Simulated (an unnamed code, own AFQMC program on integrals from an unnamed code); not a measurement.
# BNH₄ (singlet): AFQMC on the coupled-cluster ladder at scale of all distances = 1.000, 6-31G

Aim: compute BNH₄ (singlet) with auxiliary-field quantum Monte Carlo on the same integrals as coupled cluster, and set the energies side by side.

Computed with the unnamed code, Gaussian basis, and an in-house AFQMC program on its integrals; all values are calculated. Level: 6-31G, frozen cores.

To be run: PBE (unrestricted); r2SCAN (unrestricted); PBE0 (unrestricted); B3LYP (unrestricted); wB97M-V (unrestricted); B2PLYP (unrestricted); CCSD(T) on RHF; CCSDT(Q) on RHF; Phaseless AFQMC, CISD trial on RHF; Phaseless AFQMC, single-determinant trial on RHF; Free-projection AFQMC, CISD trial on RHF; Free-projection AFQMC, CISD trial on RHF; Phaseless AFQMC, first-order trial on RHF; UHF.

6 further runs of the same task are left out: 6 that didn't finish.

### 1 What is computed

The geometry derives from a PBE0/def2-TZVP stationary point (not a proven minimum). All distances are scaled together.

6 atoms, charge 0, spin multiplicity 1.

Atoms are counted from 1 here; the program's logs count them from 0.

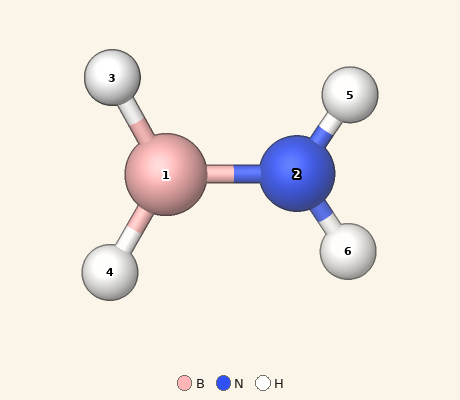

The geometry (boron pink, nitrogen blue, hydrogen white); atoms are numbered from 1 in the order of the file.

Geometry (Å):

```xyz
6
charge 0, multiplicity 1
B     0.0000    0.0000    0.7672
N     0.0000    0.0000   -0.6178
H     0.0000    1.0469    1.3476
H     0.0000   -1.0469    1.3476
H     0.0000    0.8414   -1.1691
H     0.0000   -0.8414   -1.1691
```

### 2 PBE (unrestricted)

in.yaml reads:

```yaml
crystal:
  periodic: [false, false, false]
  atoms:
    - {symbol: B, position_ang: [0.000000, 0.000000, 0.767155]}
    - {symbol: N, position_ang: [0.000000, 0.000000, -0.617815]}
    - {symbol: H, position_ang: [0.000000, 1.046904, 1.347570]}
    - {symbol: H, position_ang: [0.000000, -1.046904, 1.347570]}
    - {symbol: H, position_ang: [0.000000, 0.841351, -1.169074]}
    - {symbol: H, position_ang: [0.000000, -0.841351, -1.169074]}
basis:
  gaussian: {orbitals: 6-31G}
magnetization: {spin_polarized: true, initial_magnetization: 0}
hamiltonian: {xc: {name: PBE}}
output: {orbitals: {seedname: orbitals}}
```

Started as:

```
$ dft run in.yaml --threads 1 --pin off --events-out ev --progress --plain --max-ram 1382MiB
```

Log:

```text
Functional definition: PBE
  name "PBE"
  cite "Perdew, Burke & Ernzerhof, Phys. Rev. Lett. 77, 3865 (1996) doi:10.1103/PhysRevLett.77.3865"
  parent pbe
  parameter kappa = 0.804
  parameter beta = 0.06672455060314922
  exchange = pbe_x(kappa = kappa, mu = beta*pi^2/3)
  correlation = pbe_c(beta = beta)
386 factors; integrals over basis functions are off by at most 2.6e-4 eV
mean field evaluation 1: about -2222.7287 eV, gradient 3.7e1 eV
mean field evaluation 2: about -2207.2118 eV, gradient 6.5e1 eV
mean field evaluation 4: about -2228.4290 eV, gradient 2.3e0 eV
mean field evaluation 8: about -2228.4518 eV, gradient 2.5e-2 eV
mean field -2228.45179916 eV, -81.8940931201 hartree, gradient 2.8e-5 eV, S^2 0.000000; 0 other end points of the search recorded, 0 dependent functions left out
reference -2228.45182064 eV, -81.8940939095 hartree; 8, 8 occupied and 18, 18 virtual orbitals, 386 factors
Total energy: -2228.45182064 eV, -81.8940939095 hartree
```

Run time: 0.48 s. Hardware: 1 thread of Intel Xeon Platinum 8488C (Sapphire Rapids), shared host.

From the report: ⟨S²⟩ of the determinant 0.000 (pure singlet: 0.00).

### 3 r2SCAN (unrestricted)

in.yaml, as its differences from that of step 2:

```diff
@@ -12,3 +12,2 @@
 magnetization: {spin_polarized: true, initial_magnetization: 0}
-hamiltonian: {xc: {name: PBE}}
-output: {orbitals: {seedname: orbitals}}
+hamiltonian: {xc: {name: r2SCAN}}
```

The command is unchanged.

Log:

```text
Functional definition: r2SCAN
  name "r2SCAN"
  cite "Furness, Kaplan, Ning, Perdew & Sun, J. Phys. Chem. Lett. 11, 8208 (2020) doi:10.1021/acs.jpclett.0c02405"
  cite "Furness, Kaplan, Ning, Perdew & Sun, J. Phys. Chem. Lett. 11, 9248 (2020) doi:10.1021/acs.jpclett.0c03077"
  parent r2scan
  parameter k0 = 0.174
  parameter k1 = 0.065
  parameter a1 = 4.9479
  exchange = r2scan_x(k0 = k0, k1 = k1, a1 = a1)
  correlation = r2scan_c
386 factors; integrals over basis functions are off by at most 2.6e-4 eV
mean field evaluation 1: about -2225.5811 eV, gradient 3.3e1 eV
mean field evaluation 2: about -2217.1400 eV, gradient 5.2e1 eV
mean field evaluation 4: about -2230.1874 eV, gradient 1.2e0 eV
mean field evaluation 8: about -2230.1868 eV, gradient 1.0e-3 eV
mean field -2230.18682686 eV, -81.9578542123 hartree, gradient 8.8e-5 eV, S^2 0.000000; 0 other end points of the search recorded, 0 dependent functions left out
reference -2230.18683245 eV, -81.9578544178 hartree; 8, 8 occupied and 18, 18 virtual orbitals, 386 factors
Total energy: -2230.18683245 eV, -81.9578544178 hartree
```

Wall time 0.87 s (1 thread of Intel Xeon Platinum 8488C (Sapphire Rapids), shared host).

From the report: ⟨S²⟩ of the determinant 0.000 (pure singlet: 0.00).

### 4 PBE0 (unrestricted)

in.yaml, as its differences from that of step 3:

```diff
@@ -12,2 +12,3 @@
 magnetization: {spin_polarized: true, initial_magnetization: 0}
-hamiltonian: {xc: {name: r2SCAN}}
+hamiltonian: {xc: {name: PBE0}}
+output: {orbitals: {seedname: orbitals}}
```

Launched as before.

Log:

```text
Functional definition: PBE0
  name "PBE0"
  cite "Adamo & Barone, J. Chem. Phys. 110, 6158 (1999) doi:10.1063/1.478522"
  cite "Perdew, Burke & Ernzerhof, Phys. Rev. Lett. 77, 3865 (1996) doi:10.1103/PhysRevLett.77.3865"
  parent pbe
  parameter a = 0.25
  parameter kappa = 0.804
  parameter beta = 0.06672455060314922
  exchange = (1 - a)*pbe_x(kappa = kappa, mu = beta*pi^2/3) + a*exact_x
  correlation = pbe_c(beta = beta)
386 factors; integrals over basis functions are off by at most 2.6e-4 eV
mean field evaluation 1: about -2225.2537 eV, gradient 3.0e1 eV
mean field evaluation 2: about -2222.0293 eV, gradient 3.9e1 eV
mean field evaluation 4: about -2228.8268 eV, gradient 6.3e-1 eV
mean field evaluation 8: about -2228.8187 eV, gradient 7.8e-4 eV
mean field -2228.81872210 eV, -81.9075772895 hartree, gradient 6.8e-5 eV, S^2 0.000000; 0 other end points of the search recorded, 0 dependent functions left out
reference -2228.81873823 eV, -81.9075778824 hartree; 8, 8 occupied and 18, 18 virtual orbitals, 386 factors
Total energy: -2228.81873823 eV, -81.9075778824 hartree
```

It took 0.45 s on 1 thread of Intel Xeon Platinum 8488C (Sapphire Rapids), shared host.

From the report: ⟨S²⟩ of the determinant 0.000 (pure singlet: 0.00).

### 5 B3LYP (unrestricted)

in.yaml, as its differences from that of step 4:

```diff
@@ -12,3 +12,2 @@
 magnetization: {spin_polarized: true, initial_magnetization: 0}
-hamiltonian: {xc: {name: PBE0}}
-output: {orbitals: {seedname: orbitals}}
+hamiltonian: {xc: {name: B3LYP}}
```

Launched as before.

Log:

```text
Functional definition: B3LYP
  name "B3LYP"
  cite "Stephens, Devlin, Chabalowski & Frisch, J. Phys. Chem. 98, 11623 (1994) doi:10.1021/j100096a001"
  cite "Becke, Phys. Rev. A 38, 3098 (1988) doi:10.1103/PhysRevA.38.3098"
  cite "Lee, Yang & Parr, Phys. Rev. B 37, 785 (1988) doi:10.1103/PhysRevB.37.785"
  cite "Vosko, Wilk & Nusair, Can. J. Phys. 58, 1200 (1980) doi:10.1139/p80-159"
  parameter a0 = 0.2
  parameter ax = 0.72
  parameter ac = 0.81
  exchange = (1 - a0 - ax)*slater_x + ax*b88_x + a0*exact_x
  correlation = (1 - ac)*vwn_rpa_c + ac*lyp_c
386 factors; integrals over basis functions are off by at most 2.6e-4 eV
mean field evaluation 1: about -2227.5141 eV, gradient 3.3e1 eV
mean field evaluation 2: about -2221.7401 eV, gradient 4.8e1 eV
mean field evaluation 4: about -2231.9607 eV, gradient 9.4e-1 eV
mean field evaluation 8: about -2231.9562 eV, gradient 8.6e-4 eV
mean field -2231.95622954 eV, -82.0228785614 hartree, gradient 7.3e-6 eV, S^2 0.000000; 0 other end points of the search recorded, 0 dependent functions left out
reference -2231.95640127 eV, -82.0228848722 hartree; 8, 8 occupied and 18, 18 virtual orbitals, 386 factors
Total energy: -2231.95640127 eV, -82.0228848722 hartree
```

Wall time 0.48 s (1 thread of Intel Xeon Platinum 8488C (Sapphire Rapids), shared host).

From the report: ⟨S²⟩ of the determinant 0.000 (pure singlet: 0.00).

### 6 wB97M-V (unrestricted)

in.yaml, as its differences from that of step 5:

```diff
@@ -12,2 +12,3 @@
 magnetization: {spin_polarized: true, initial_magnetization: 0}
-hamiltonian: {xc: {name: B3LYP}}
+hamiltonian: {xc: {name: wB97M-V}}
+output: {orbitals: {seedname: orbitals}}
```

The command is unchanged.

Log:

```text
Functional definition: wB97M-V
  name "wB97M-V"
  cite "Mardirossian & Head-Gordon, J. Chem. Phys. 144, 214110 (2016) doi:10.1063/1.4952647"
  cite "Becke, J. Chem. Phys. 107, 8554 (1997) doi:10.1063/1.475007"
  cite "Vydrov & Van Voorhis, J. Chem. Phys. 133, 244103 (2010) doi:10.1063/1.3521275"
  # Of w^i u^j: cxij and so on, Table III.
  parameter omega = 0.3/bohr
  parameter cx = 0.15
  parameter cx01 = 1.007
  parameter cx10 = 0.259
  parameter css00 = 0.443
  parameter css04 = -1.437
  parameter css10 = -4.535
  parameter css20 = -3.390
  parameter css43 = 4.278
  parameter cos00 = 1.000
  parameter cos10 = 1.358
  parameter cos20 = 2.924
  parameter cos21 = -8.812
  parameter cos60 = -1.390
  parameter cos61 = 9.142
  parameter b = 6.0
  parameter c = 0.01
  gx(w, u) = 1 - cx + cx01*u + cx10*w
  gss(w, u) = css00 + css04*u^4 + css10*w + css20*w^2 + css43*w^4*u^3
  gos(w, u) = cos00 + cos10*w + (cos20 + cos21*u)*w^2 + (cos60 + cos61*u)*w^6
  exchange = spin_sum(e_x_unif_sr(omega)*gx(b97_w, b97_u_x)) + cx*exact_x_sr(omega) + exact_x_lr(omega)
  correlation = spin_sum(e_c_pw_mod_same_spin*gss(b97_w, b97_u_same))
      + integral(e_c_pw_mod_opposite_spin*gos(b97_w_opposite, b97_u_opposite)) + vv10(b, c)
386 factors; integrals over basis functions are off by at most 2.6e-4 eV
130 factors; integrals over basis functions are off by at most 4.3e-6 eV
mean field evaluation 1: about -2227.9392 eV, gradient 2.5e1 eV
mean field evaluation 2: about -2228.3202 eV, gradient 2.3e1 eV
mean field evaluation 4: about -2230.4074 eV, gradient 3.7e-1 eV
mean field evaluation 8: about -2230.3957 eV, gradient 2.8e-3 eV
mean field -2230.39570066 eV, -81.9655301827 hartree, gradient 4.3e-5 eV, S^2 0.000000; 0 other end points of the search recorded, 0 dependent functions left out
reference -2230.39572338 eV, -81.9655310176 hartree; 8, 8 occupied and 18, 18 virtual orbitals, 386 factors
Total energy: -2230.39572338 eV, -81.9655310176 hartree
```

Wall time 1.6 s (1 thread of Intel Xeon Platinum 8488C (Sapphire Rapids), shared host).

From the report: ⟨S²⟩ of the determinant 0.000 (pure singlet: 0.00).

### 7 B2PLYP (unrestricted)

in.yaml, as its differences from that of step 6:

```diff
@@ -12,3 +12,3 @@
 magnetization: {spin_polarized: true, initial_magnetization: 0}
-hamiltonian: {xc: {name: wB97M-V}}
-output: {orbitals: {seedname: orbitals}}
+hamiltonian: {xc: {name: B2PLYP}}
+correlation: {electrons: outside_noble_gas}
```

Launched as before.

Log:

```text
Functional definition: B2PLYP
  name "B2PLYP"
  cite "Grimme, J. Chem. Phys. 124, 034108 (2006) doi:10.1063/1.2148954"
  cite "Becke, Phys. Rev. A 38, 3098 (1988) doi:10.1103/PhysRevA.38.3098"
  cite "Lee, Yang & Parr, Phys. Rev. B 37, 785 (1988) doi:10.1103/PhysRevB.37.785"
  parameter a = 0.53
  parameter c = 0.27
  exchange = (1 - a)*b88_x + a*exact_x
  correlation = (1 - c)*lyp_c + c*(mp2_os + mp2_ss)
386 factors; integrals over basis functions are off by at most 2.6e-4 eV
mean field evaluation 1: about -2224.2385 eV, gradient 2.5e1 eV
mean field evaluation 2: about -2224.2314 eV, gradient 2.5e1 eV
mean field evaluation 4: about -2226.6775 eV, gradient 1.7e0 eV
mean field evaluation 8: about -2226.6925 eV, gradient 2.5e-3 eV
mean field -2226.69246765 eV, -81.8294388796 hartree, gradient 5.3e-6 eV, S^2 0.000000; 0 other end points of the search recorded, 0 dependent functions left out
2 core orbitals not correlated: weight in the atoms' cores, before any rotation towards them, 1.000 or more for the frozen orbitals, at most 0.000 for the correlated occupied ones
reference -2226.69257826 eV, -81.8294429446 hartree; 6, 6 occupied and 18, 18 virtual orbitals, 386 factors
second order -5.66704321 eV of doubles, -0.00000000 eV of singles
Total energy: -2228.22267993 eV, -81.8856731437 hartree
```

Run time: 0.54 s. Hardware: 1 thread of Intel Xeon Platinum 8488C (Sapphire Rapids), shared host.

From the report: ⟨S²⟩ of the determinant 0.000 (pure singlet: 0.00).

### 8 CCSD(T) on RHF

in.yaml, as its differences from that of step 7:

```diff
@@ -11,4 +11,3 @@
   gaussian: {orbitals: 6-31G}
-magnetization: {spin_polarized: true, initial_magnetization: 0}
-hamiltonian: {xc: {name: B2PLYP}}
-correlation: {electrons: outside_noble_gas}
+magnetization: {spin_polarized: false}
+correlation: {method: ccsd_t, electrons: outside_noble_gas, hamiltonian_folder: ham}
```

Launched as before.

Log:

```text
Functional definition: HF
  name "HF"
  cite "Fock, Z. Phys. 61, 126 (1930) doi:10.1007/BF01340294"
  parent pbe
  exchange = exact_x
  correlation = 0
386 factors; integrals over basis functions are off by at most 2.6e-4 eV
mean field evaluation 1: about -2215.3049 eV, gradient 2.4e1 eV
mean field evaluation 2: about -2215.3022 eV, gradient 2.4e1 eV
mean field evaluation 4: about -2216.6895 eV, gradient 2.1e0 eV
mean field evaluation 8: about -2216.7022 eV, gradient 1.2e-4 eV
mean field evaluation 16: about -2216.7020 eV, gradient 1.9e-1 eV
mean field -2216.70218995 eV, -81.4623029461 hartree, gradient 1.2e-6 eV, S^2 0.000000; 0 other end points of the search recorded, 0 dependent functions left out
2 core orbitals not correlated: weight in the atoms' cores, before any rotation towards them, 1.000 or more for the frozen orbitals, at most 0.000 for the correlated occupied ones
reference -2216.70218995 eV, -81.4623029461 hartree; 6, 6 occupied and 18, 18 virtual orbitals, 386 factors
second order -4.51027453 eV of doubles, -0.00000000 eV of singles
cycle   1  -4.85302684 eV  change   -3.4e-1 eV  update   6.4e-2
cycle   2  -5.07033573 eV  change   -2.2e-1 eV  update   2.3e-2
cycle   3  -5.11783777 eV  change   -4.8e-2 eV  update   1.1e-2
cycle   4  -5.11372344 eV  change    4.1e-3 eV  update   3.4e-3
cycle   5  -5.11341362 eV  change    3.1e-4 eV  update   8.6e-4
cycle   6  -5.11309453 eV  change    3.2e-4 eV  update   1.8e-4
cycle   7  -5.11304554 eV  change    4.9e-5 eV  update   4.2e-5
cycle   8  -5.11304143 eV  change    4.1e-6 eV  update   1.1e-5
perturbative correction -0.10265777 eV, -0.0037726034 hartree
Total energy: -2221.91788916 eV, -81.6539763565 hartree
```

It took 0.24 s on 1 thread of Intel Xeon Platinum 8488C (Sapphire Rapids), shared host.

From the report: correlation -5.2157 eV; T1 0.017; largest double amplitude 0.07.

This run also writes the integrals to the folder ham.

### 9 CCSDT(Q) on RHF

in.yaml, as its differences from that of step 8:

```diff
@@ -12,2 +12,2 @@
 magnetization: {spin_polarized: false}
-correlation: {method: ccsd_t, electrons: outside_noble_gas, hamiltonian_folder: ham}
+correlation: {method: ccsdt_q, electrons: outside_noble_gas}
```

Same command.

Log:

```text
Functional definition: HF
  name "HF"
  cite "Fock, Z. Phys. 61, 126 (1930) doi:10.1007/BF01340294"
  parent pbe
  exchange = exact_x
  correlation = 0
619 factors; integrals over basis functions are off by at most 2.2e-7 eV
mean field evaluation 1: about -2215.3049 eV, gradient 2.4e1 eV
mean field evaluation 2: about -2215.3023 eV, gradient 2.4e1 eV
mean field evaluation 4: about -2216.6896 eV, gradient 2.1e0 eV
mean field evaluation 8: about -2216.7023 eV, gradient 1.2e-4 eV
mean field evaluation 16: about -2216.7021 eV, gradient 1.9e-1 eV
mean field -2216.70225154 eV, -81.4623052092 hartree, gradient 1.2e-6 eV, S^2 0.000000; 0 other end points of the search recorded, 0 dependent functions left out
2 core orbitals not correlated: weight in the atoms' cores, before any rotation towards them, 1.000 or more for the frozen orbitals, at most 0.000 for the correlated occupied ones
reference -2216.70225154 eV, -81.4623052092 hartree; 6, 6 occupied and 18, 18 virtual orbitals, 619 factors
second order -4.51033506 eV of doubles, -0.00000000 eV of singles
cycle   1  -4.85305240 eV  change   -3.4e-1 eV  update   7.0e-2
cycle   2  -5.12350119 eV  change   -2.7e-1 eV  update   2.8e-2
cycle   3  -5.23565810 eV  change   -1.1e-1 eV  update   1.7e-2
cycle   4  -5.22690600 eV  change    8.8e-3 eV  update   5.0e-3
cycle   5  -5.22802231 eV  change   -1.1e-3 eV  update   1.8e-3
cycle   6  -5.22787359 eV  change    1.5e-4 eV  update   4.3e-4
cycle   7  -5.22767168 eV  change    2.0e-4 eV  update   1.3e-4
cycle   8  -5.22769687 eV  change   -2.5e-5 eV  update   4.2e-5
cycle   9  -5.22770125 eV  change   -4.4e-6 eV  update   1.2e-5
cycle  10  -5.22769464 eV  change    6.6e-6 eV  update   4.2e-6
cycle  11  -5.22769387 eV  change    7.7e-7 eV  update   1.4e-6
perturbative correction -0.00935927 eV, -0.0003439467 hartree
Total energy: -2221.93930467 eV, -81.6547633623 hartree
```

It took 1.2 s on 1 thread of Intel Xeon Platinum 8488C (Sapphire Rapids), shared host.

From the report: correlation -5.2371 eV; T1 0.016; largest double amplitude 0.08.

### 10 Phaseless AFQMC, CISD trial on RHF

It reads the integrals that the CCSD(T) run on this determinant wrote.

Started as:

```
$ afqmc ham --method phaseless --trial cisd --walkers 180 --populations 1 --least-time 40 --time-step 0.005 --steps-per-block 50 --equilibration-blocks 28 --max-blocks 300 --target-error 0.00042 --factor-cut 1e-05 --seed 7525 --release-times 0.24,0.51,0.99,1.62,2.4 --release-step 0.03 --release-every 4 --taylor-order 6
```

Log:

```text
orbitals 24  electrons 6 6  factors 175 of 386
reference energy -81.46230295 Eh
CCSD correlation -0.18790067 Eh in 8 cycles, weight of the determinant in the CISD state 0.9157
energy of the start -81.650203 Eh
 block  time / (1/Eh)  mean weight  energy / Eh
     1     0.250  0.9994  -81.647834
     2     0.500  1.0005  -81.650477
     3     0.750  0.9998  -81.649409
     4     1.000  1.0002  -81.650967
     5     1.250  1.0008  -81.651203
     6     1.500  1.0008  -81.650897
     7     1.750  1.0000  -81.653777
     8     2.000  1.0006  -81.650713
     9     2.250  1.0005  -81.652582
    10     2.500  0.9990  -81.653639
    13     3.250  1.0017  -81.654655
    17     4.250  1.0002  -81.656480
    21     5.250  0.9996  -81.654426
    25     6.250  1.0005  -81.655035
    29     7.250  0.9983  -81.656806
    33     8.250  1.0008  -81.654162
    37     9.250  1.0019  -81.658789
    41    10.250  1.0011  -81.658646
    45    11.250  0.9999  -81.651976
    49    12.250  1.0009  -81.653925
    53    13.250  1.0004  -81.652554
    57    14.250  1.0000  -81.655102
    61    15.250  0.9989  -81.653197
    65    16.250  0.9991  -81.654018
    69    17.250  0.9995  -81.654569
    73    18.250  1.0002  -81.654456
    77    19.250  0.9990  -81.655786
    81    20.250  0.9991  -81.656238
    85    21.250  1.0003  -81.658112
    89    22.250  0.9997  -81.653337
    93    23.250  0.9990  -81.654496
    97    24.250  0.9996  -81.655630
   101    25.250  0.9993  -81.655684
   105    26.250  0.9998  -81.662408
   109    27.250  1.0004  -81.654473
   113    28.250  1.0004  -81.654135
   117    29.250  1.0006  -81.652832
   121    30.250  1.0001  -81.654449
   125    31.250  1.0002  -81.653074
   129    32.250  0.9999  -81.659970
   133    33.250  1.0007  -81.657306
   137    34.250  0.9987  -81.657047
   141    35.250  1.0001  -81.656436
   145    36.250  1.0000  -81.655719
   149    37.250  0.9996  -81.652292
   153    38.250  1.0002  -81.654716
   157    39.250  0.9991  -81.653094
   161    40.250  1.0010  -81.656618
   165    41.250  1.0005  -81.654708
   169    42.250  1.0013  -81.652942
   173    43.250  1.0002  -81.654246
   177    44.250  0.9992  -81.661207
   181    45.250  0.9999  -81.652827
   185    46.250  1.0003  -81.652763
blocks merged  error / Eh  count
     1  0.000201  160
     2  0.000242  80
     4  0.000294  40
     8  0.000320  20
    16  0.000391  10
released: time / (1/Eh)  energy / Eh  error  mean overlap
  0.24  -81.654709  0.000247  0.9999
  0.51  -81.655143  0.000296  0.9935
  0.99  -81.655265  0.000305  0.9947
  1.62  -81.654829  0.000195  0.9955
  2.40  -81.654559  0.000304  0.9910
energy -81.654821 +/- 0.000320 Eh
```

Energy -2221.9409 ± 0.0087 eV. Caveats: constraint bias not in the error. The error still grows with block length (0.0080 to 0.0106 eV), so the bar may be too small.

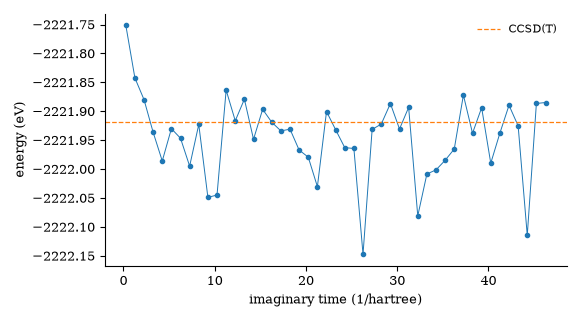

Block energies along the walk.

(Continued in part 2 of 2.)
